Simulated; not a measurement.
# ThSiO4 (I4_1/amd): the host for defect calculations

Before any defect goes in: ThSiO4 (I4_1/amd) at rest, and how it screens a charge.

Main program and level: unnamed code; plane-wave PAW DFT, PBEsol; relaxation of the host's cell and atoms, in the first sound run; inputs show where later runs differ.

### Step 1. The starting structure

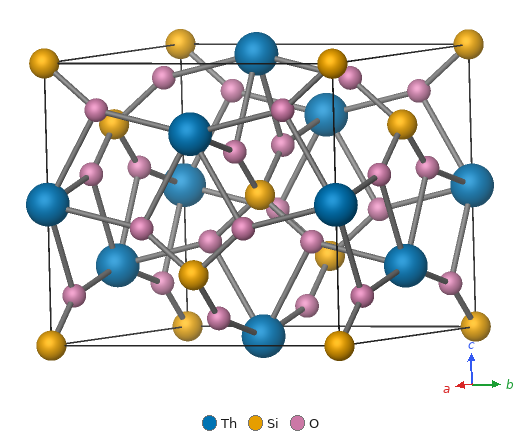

The cell as given, slightly off an axis (thorium blue, silicon orange, oxygen pink). This picture shows the conventional cell, with its axes. Some periodic images of atoms are drawn too.

### Step 2. Host cell relaxation

Lattice and positions are set free, within the symmetry that the program keeps.

Contents of cell/input.yaml:

```yaml
crystal:
  lattice:
    - [-3.5711228, 3.5711228, 3.167927]
    - [3.5711228, -3.5711228, 3.167927]
    - [3.5711228, 3.5711228, -3.167927]
  atoms:
    - { symbol: Th, position: [0.5, 0.5, 0.0] }
    - { symbol: Th, position: [0.25, 0.75, 0.5] }
    - { symbol: Si, position: [0.0, 0.0, 0.0] }
    - { symbol: Si, position: [0.75, 0.25, 0.5] }
    - { symbol: O, position: [0.16514533, 0.34161518, 0.17646986] }
    - { symbol: O, position: [0.73867547, 0.41514532, 0.32353014] }
    - { symbol: O, position: [0.09161518, 0.41514533, 0.67646986] }
    - { symbol: O, position: [0.16514533, 0.98867547, 0.82353014] }
    - { symbol: O, position: [0.65838482, 0.83485468, 0.82353014] }
    - { symbol: O, position: [0.58485468, 0.26132453, 0.67646986] }
    - { symbol: O, position: [0.58485467, 0.90838482, 0.32353014] }
    - { symbol: O, position: [0.01132453, 0.83485468, 0.17646986] }
basis:
  ecutwfc: 420
  xc_grid: 2
hamiltonian:
  xc: pbesol
kpoints:
  mp_grid: { grid: [6, 6, 6] }
scf:
  occupations: { method: fixed }
  max_iter: 100
relax:
  f_tol: 0.005
  max_steps: 60
  cell: {}
output:
  forces: true
  stress: true
checkpoint:
  write: "../cell.run"
  compress: false
  write_wavefunctions: false
  write_every: 100000
```

The run is started by

```sh
> dft run input.yaml --threads 4 --pin off --max-ram 7536MiB --backend cpu --events-out ev --progress --plain --runs-dir out
```

Numbers of over 12 decimals in the logs are rounded to 6 here.

What it wrote:

```text
[... repeated set-up lines and file paths are left out, and long positions are rounded to six places ...]
Engine: dft, aarch64-unknown-linux-gnu
Pseudopotentials: kind: paw
Pseudopotential: Th, paw, valence charge 12, recommended cutoff 420 eV (normal), Th.paw
Pseudopotential: Si, paw, valence charge 4, recommended cutoff 420 eV (normal), Si.paw
Pseudopotential: O, paw, valence charge 6, recommended cutoff 420 eV (normal), O.paw
Functional definition: PBEsol
  exchange = pbesol_x
  correlation = pbesol_c
Crystal: 12 atoms, lattice volume = 161.601 Å³
Basis set: ecut = 420 eV, 3127 PW (Γ), exchange–correlation on 80×80×80 points (8 copies of the dense FFT grid, shifted against one another)
Bands: 52, of which v1, the nominal top of the filled ones, is band 40 counted from 1 (39 counted from 0)
Symmetry: 16 space group operations
Space group: I41/amd (ITA 141), of the structure as read, at distance tolerance 5.4e-5 Å
k-points: 30 of 216
Non-local potential: Th, projectors of the file, l = 0: 3, l = 1: 2, l = 2: 2, l = 3: 3
Non-local potential: Si, projectors of the file, l = 0: 2, l = 1: 2, l = 2: 2
Non-local potential: O, projectors of the file, l = 0: 2, l = 1: 2, l = 2: 1
PAW form: soft (Blöchl's): semilocal exchange-correlation on the pseudo side does not see the compensation charge
PAW frozen core: Th, regenerated for the run's functional, and the local potential with it (the file was generated under x = pbe(κ = 0.804, μ = 0.219515), c = pbe(β = 0.066725))
PAW frozen core: Si, regenerated for the run's functional, and the local potential with it (the file was generated under x = pbe(κ = 0.804, μ = 0.219515), c = pbe(β = 0.066725))
PAW frozen core: O, regenerated for the run's functional, and the local potential with it (the file was generated under x = pbe(κ = 0.804, μ = 0.219515), c = pbe(β = 0.066725))
PAW one-centre angular grid: Th, 590 points (default); XC on 64 Gauss nodes
PAW one-centre angular grid: Si, 110 points (default); XC on 64 Gauss nodes
PAW one-centre angular grid: O, 110 points (default); XC on 64 Gauss nodes
Initial density: superposition of atomic densities (neutral atoms: chi_scale 0, normalization atom), corrected by the library's trained network
Initial wavefunctions: pseudopotential atomic-orbital guess
Functional: x = pbesol(κ = 0.804, μ = 0.123457), c = pbesol(β = 0.046)
SCF iter   1: F=—  HF=-31862.545714 eV  |F-HF|=—  |Δ(HF+E_count)|=         —  Δρ=1.43e-2  dr2=2.84e-1  ethr=1.77e-3  ⟨swp⟩=5.1  Hψ=5558  notcnv=0  defer=267
preconditioner: auto → Resta (q_TF=auto, 2.427 Å⁻¹)  ε∞=4.9  [insulator: Δε(μ)=4.668 eV  Ē_g=12.860 eV  n_scr=42 (ndim 8)  ℏωp=25.5 eV  f_vac=0.032  ε∞_Penn≈4.9]
SCF iter   2: F=—  HF=-31862.478499 eV  |F-HF|=—  |Δ(HF+E_count)|=   6.72e-2  Δρ=2.87e-3  dr2=5.91e-3  ethr=3.55e-4  ⟨swp⟩=2.5  Hψ=2651  notcnv=0  defer=294
SCF iter   3: F=—  HF=-31862.479176 eV  |F-HF|=—  |Δ(HF+E_count)|=   6.78e-4  Δρ=1.25e-3  dr2=1.32e-3  ethr=7.39e-6  ⟨swp⟩=2.5  Hψ=2458  notcnv=0  defer=210
automatic band count: iteration 3 solves 49 bands in place of 52: the levels show a gap, and the empty bands left out lie too high to hold charge; the band table lists the bands solved (type scf.n_extra_bands for more)
SCF iter   4: F=—  HF=-31862.480171 eV  |F-HF|=—  |Δ(HF+E_count)|=   9.94e-4  Δρ=1.50e-4  dr2=3.93e-5  ethr=1.65e-6  ⟨swp⟩=2.9  Hψ=2594  notcnv=0  defer=210
SCF iter   5: F=—  HF=-31862.480291 eV  |F-HF|=—  |Δ(HF+E_count)|=   1.21e-4  Δρ=3.39e-5  dr2=2.36e-6  ethr=4.92e-8  ⟨swp⟩=2.0  Hψ=2101  notcnv=0  defer=159
SCF iter   6: F=—  HF=-31862.480293 eV  |F-HF|=—  |Δ(HF+E_count)|=   1.56e-6  Δρ=1.01e-5  dr2=2.33e-7  ethr=2.94e-9  ⟨swp⟩=2.8  Hψ=2493  notcnv=0  defer=156
SCF iter   7: F=-31862.480293 eV  HF=-31862.480293 eV  |F-HF|=8.32e-9  |Δ(HF+E_count)|=   2.38e-7  Δρ=2.18e-6  dr2=9.92e-9  ethr=1.25e-10  ⟨swp⟩=4.0  Hψ=5138  notcnv=0
SCF 1 converged in 7 iterations: F = -31862.480293 eV  dr2 = 9.92e-9
  greatest PAW one-centre occupation: 0.980 electrons in one spin orbital (limit 2), on the Th atom at site 1 (counted from 0), in its partial waves of l = 0
relax step   1: F+E_penalty+E_count = -31862.48029314 eV  Δ(F+E_penalty+E_count) = +0.000e0 eV  max|allowed force component| = 3.109e-1 eV/Å  Δτ_max = 0.0000 Å  P = -1.208 GPa  Ω = 161.601 Å³  (7 SCF iters, dr2 threshold 1.00e-7 eV, accepted)
[... the SCF cycles and remarks between the steps are left out from here to the last step ...]
relax step   2: F+E_penalty+E_count = -31862.43824629 eV  Δ(F+E_penalty+E_count) = +4.205e-2 eV  max|allowed force component| = 2.775e-1 eV/Å  Δτ_max = 0.0247 Å  P = +5.252 GPa  Ω = 156.033 Å³  energy of the carried Pulay correction = +2.145e-2 eV  (6 SCF iters, dr2 threshold 1.20e-6 eV, rejected (line search))
relax step   3: F+E_penalty+E_count = -31862.51162248 eV  Δ(F+E_penalty+E_count) = -3.133e-2 eV  max|allowed force component| = 6.713e-2 eV/Å  Δτ_max = 0.0100 Å  P = +0.306 GPa  Ω = 160.037 Å³  energy of the carried Pulay correction = +5.951e-3 eV  (9 SCF iters, accepted)
relax step   4: F+E_penalty+E_count = -31862.51188748 eV  Δ(F+E_penalty+E_count) = -2.650e-4 eV  max|allowed force component| = 5.478e-3 eV/Å  Δτ_max = 0.0031 Å  P = +0.012 GPa  Ω = 160.203 Å³  energy of the carried Pulay correction = +5.315e-3 eV  (5 SCF iters, dr2 threshold 4.68e-7 eV, accepted)
relax step   5: F+E_penalty+E_count = -31862.51188861 eV  Δ(F+E_penalty+E_count) = -1.124e-6 eV  max|allowed force component| = 5.732e-4 eV/Å  Δτ_max = 0.0007 Å  P = -0.006 GPa  Ω = 160.211 Å³  energy of the carried Pulay correction = +5.283e-3 eV  (5 SCF iters, dr2 threshold 8.22e-9 eV, accepted)
relax step   6: F+E_penalty+E_count = -31862.50693202 eV  Δ(F+E_penalty+E_count) = +4.957e-3 eV  max|allowed force component| = 8.042e-4 eV/Å  Δτ_max = 0.0000 Å  P = -0.059 GPa  Ω = 160.211 Å³  stress off target by 9.50e-2 GPa  SCF on the basis re-selected at this cell (its energy is not comparable with the rows above)  (5 SCF iters)
relax step   7: F+E_penalty+E_count = -31862.50711231 eV  Δ(F+E_penalty+E_count) = -1.803e-4 eV  max|allowed force component| = 4.467e-4 eV/Å  Δτ_max = 0.0001 Å  P = -0.001 GPa  Ω = 160.166 Å³  energy of the carried Pulay correction = +1.690e-4 eV  (4 SCF iters, dr2 threshold 2.26e-8 eV, accepted)
iter 1 solved again at ethr=3.40e-7 eV; its pass at ethr=3.10e-3 eV (dr2=2.72e-4 eV) is discarded
SCF iter   1: F=—  HF=-31862.506921 eV  |F-HF|=—  |Δ(HF+E_count)|=         —  Δρ=3.82e-6  dr2=3.20e-8  ethr=3.40e-7  ⟨swp⟩=3.2  Hψ=9891  notcnv=0  defer=300
eigensolver tolerance schedule: the retry pair's looser diagonalisation over-reported the residual by 8506.41 of it (diagonalisation noise at 13.82 of the residual, at the tolerance the schedule requests for it); [...]
SCF iter   2: F=—  HF=-31862.507022 eV  |F-HF|=—  |Δ(HF+E_count)|=   1.02e-4  Δρ=2.43e-6  dr2=1.07e-8  ethr=3.99e-11  ⟨swp⟩=3.9  Hψ=3530  notcnv=0  defer=291
SCF iter   3: F=—  HF=-31862.507022 eV  |F-HF|=—  |Δ(HF+E_count)|=   1.50e-9  Δρ=1.27e-6  dr2=4.13e-9  ethr=1.34e-11  ⟨swp⟩=2.2  Hψ=2016  notcnv=0  defer=291
SCF iter   4: F=—  HF=-31862.507022 eV  |F-HF|=—  |Δ(HF+E_count)|=   2.11e-9  Δρ=9.43e-7  dr2=1.19e-9  ethr=5.16e-12  ⟨swp⟩=2.0  Hψ=2355  notcnv=0  defer=291
SCF iter   5: F=—  HF=-31862.507022 eV  |F-HF|=—  |Δ(HF+E_count)|=  4.37e-11  Δρ=3.40e-7  dr2=2.07e-10  ethr=1.48e-12  ⟨swp⟩=2.0  Hψ=2155  notcnv=0  defer=291
SCF iter   6: F=-31862.507022 eV  HF=-31862.507022 eV  |F-HF|=2.18e-11  |Δ(HF+E_count)|=  1.46e-11  Δρ=5.97e-8  dr2=7.49e-12  ethr=1.00e-12  ⟨swp⟩=4.0  Hψ=4838  notcnv=0
SCF 8 converged in 6 iterations: F = -31862.507022 eV  dr2 = 7.49e-12
relax step   8: F+E_penalty+E_count = -31862.50702228 eV  Δ(F+E_penalty+E_count) = +9.003e-5 eV  max|allowed force component| = 4.337e-4 eV/Å  Δτ_max = 0.0000 Å  P = -0.002 GPa  Ω = 160.166 Å³  stress off target by 6.00e-3 GPa  SCF on the basis re-selected at this cell (its energy is not comparable with the rows above)  (6 SCF iters)
basis re-selected at this cell: Δ(F+E_penalty+E_count) = +9.003e-5 eV, ΔP = -0.001 GPa vs the last step (what re-selecting the basis moved, of the pressure what is left beyond the Pulay correction that the steps carried, after the strain that the cell walked [...]
SCF converged after 6 iterations
Free energy (F): -31862.507022 eV
Harris-Foulkes:  -31862.507022 eV  (|F-HF|=2.18e-11)
Internal energy: -31862.507022 eV  (E = F + TS)
E sigma→0 (E₀):  -31862.507022 eV
Fermi energy:    7.635063 eV
--- Per-component energies (eV) ---
  E_band       = -97.818030
  E_kinetic    = 1960.038342
  E_local      = -3870.049775  (includes V_loc(G=0)·N_el)
  E_nonlocal   = 751.463187
  E_hartree    = 1328.572576
  E_xc         = -1473.450327
  E_vxc        = -1208.733497  (∫ρ·V_xc dr)
  E_paw        = -25965.714873  (= ΣΔE_a)
  E_vpaw       = -387.701159  (= ΣTr[D̂ρ^β])
  E_aug_tail   = 0.019755  (compensation charges beyond the density's cutoff)
  E_ewald      = -4594.005990
  E_core_change = 0.620082  (= ΣΔE_core)
  E_smearing   = -0.000000  (= −TS)
  E_closure    = 0.000000  (closes the sum)
  Σ components = -31862.507022   (vs F -31862.507022, Δ=0.00e0)
--- Forces (eV/Å), atoms counted from 1 ---
  atom   1  Th    -0.00000000     0.00000000     0.00000000
  atom   2  Th     0.00000000     0.00000000    -0.00000000
  atom   3  Si     0.00000000     0.00000000     0.00000000
  atom   4  Si    -0.00000000     0.00000000    -0.00000000
  atom   5  O     -0.00043365    -0.00000000     0.00004306
  atom   6  O      0.00000000     0.00043365     0.00004306
  atom   7  O      0.00000000    -0.00043365     0.00004306
  atom   8  O      0.00043365     0.00000000     0.00004306
  atom   9  O     -0.00000000     0.00043365    -0.00004306
  atom  10  O     -0.00043365    -0.00000000    -0.00004306
  atom  11  O      0.00043365     0.00000000    -0.00004306
  atom  12  O      0.00000000    -0.00043365    -0.00004306
  max |Σ_I F_I| component: 2.06e-18 eV/Å
--- Stress (GPa, compression-positive) ---
        0.000610       0.000000       0.000000
        0.000000       0.000610      -0.000000
        0.000000      -0.000000      -0.005999
  P = ⅓ Tr σ = -0.0016 GPa (-0.016 kbar)
--- Relaxed structure (6 steps of the walk, 5 accepted, 2 SCFs on fresh bases) ---
  F+E_penalty+E_count = -31862.50702228 eV   max|allowed force component| = 4.337e-4 eV/Å   (the final SCF, on the basis selected at the relaxed cell)
  cell:  # Å, volume = 160.1660 Å³
    - [-3.564877, 3.564877, 3.150803]
    - [3.564877, -3.564877, 3.150803]
    - [3.564877, 3.564877, -3.150803]
  atoms:
    - { symbol: Th, position: [0.5, 0.500000, 0.0] }
    - { symbol: Th, position: [0.250000, 0.750000, 0.500000] }
    - { symbol: Si, position: [2.641195595890235e-17, -1.514837434409021e-17, 0.0] }
    - { symbol: Si, position: [0.75, 0.250000, 0.500000] }
    - { symbol: O, position: [0.166910, 0.344141, 0.177230] }
    - { symbol: O, position: [0.739680, 0.416910, 0.322770] }
    - { symbol: O, position: [0.094141, 0.416910, 0.677230] }
    - { symbol: O, position: [0.166910, 0.989680, 0.822770] }
    - { symbol: O, position: [0.655859, 0.833090, 0.822770] }
    - { symbol: O, position: [0.583090, 0.260320, 0.677230] }
    - { symbol: O, position: [0.583090, 0.905859, 0.322770] }
    - { symbol: O, position: [0.010320, 0.833090, 0.177230] }
```

Wall time 22 s (4 threads of Arm Neoverse V2, shared host); peak memory 0.81 GiB; 85 s of CPU time.

The steps of the relaxation:

| step | energy less that of the first step (eV) | largest force component (eV/Å) | pressure (GPa) | volume (Å³) |
| --- | --- | --- | --- | --- |
| 1 | 0.0000 | 0.3109 | -1.21 | 161.60 |
| 2 | 0.0420 | 0.2775 | 5.25 | 156.03 |
| 3 | -0.0313 | 0.0671 | 0.31 | 160.04 |
| 4 | -0.0316 | 0.0055 | 0.01 | 160.20 |
| 5 | -0.0316 | 0.0006 | -0.01 | 160.21 |
| 6 | -0.0266 | 0.0008 | -0.06 | 160.21 |
| 7 | -0.0268 | 0.0004 | 0.00 | 160.17 |
| 8* | -0.0267 | 0.0004 | 0.00 | 160.17 |

Relaxation steps marked * repeat the geometry before them on a plane-wave basis chosen anew for their cell, so energy and pressure can jump there. The log counts 2 steps on a newly chosen plane-wave basis, not all of them marked here; energy and pressure can jump at such steps. Relaxation step 2 was tried and not accepted.

Forces are held to the 16 operations that the run works with; a distortion that breaks them can't arise in this run.

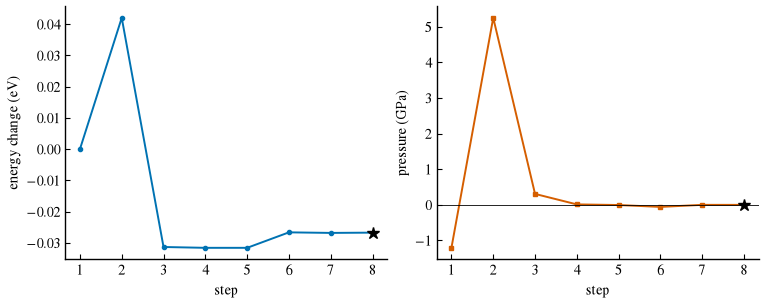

Energy and pressure along the relaxation. Stars mark steps on a basis chosen anew.

| conventional cell, symmetrised | before | after | change |
| --- | --- | --- | --- |
| a (Å) | 7.142 | 7.130 | -0.2 % |
| b (Å) | 7.142 | 7.130 | -0.2 % |
| c (Å) | 6.336 | 6.302 | -0.5 % |
| volume (Å³/atom) | 13.47 | 13.35 | -0.9 % |

The atoms that moved most (Å, as changes of fractional coordinates times the final cell):

| atom | dx | dy | dz | length |
| --- | --- | --- | --- | --- |
| O9 | 0.000 | -0.005 | -0.011 | 0.012 |
| O11 | -0.005 | 0.000 | -0.011 | 0.012 |
| O10 | 0.005 | 0.000 | -0.011 | 0.012 |
| O12 | 0.000 | 0.005 | -0.011 | 0.012 |
| O6 | 0.000 | -0.005 | 0.011 | 0.012 |
| O7 | 0.000 | 0.005 | 0.011 | 0.012 |
| O5 | 0.005 | 0.000 | 0.011 | 0.012 |
| O8 | -0.005 | 0.000 | 0.011 | 0.012 |

Numbers from this step:

```yaml
pressure: -0.001593 GPa
```

The relaxation ends with a largest force component of 4.3e-4 eV/Å and a pressure of 0.00 GPa.

[end of part 1 of 2]

[Logs are printed without paths, hosts, clocks, repeated set-up lines and the standing remarks that a program may print on its own settings, such as how far it seeks lower states.]

[Hosts, paths, dates, database ids (printed as entryN), source tags and the programs' standing remarks are cut or masked in the printed files.]

[Runs of the host that timed out are not shown.]

[For some hosts the program warned that the k-mesh of the response run may be too coarse for force constants and the static dielectric constant; such warnings are not always shown.]
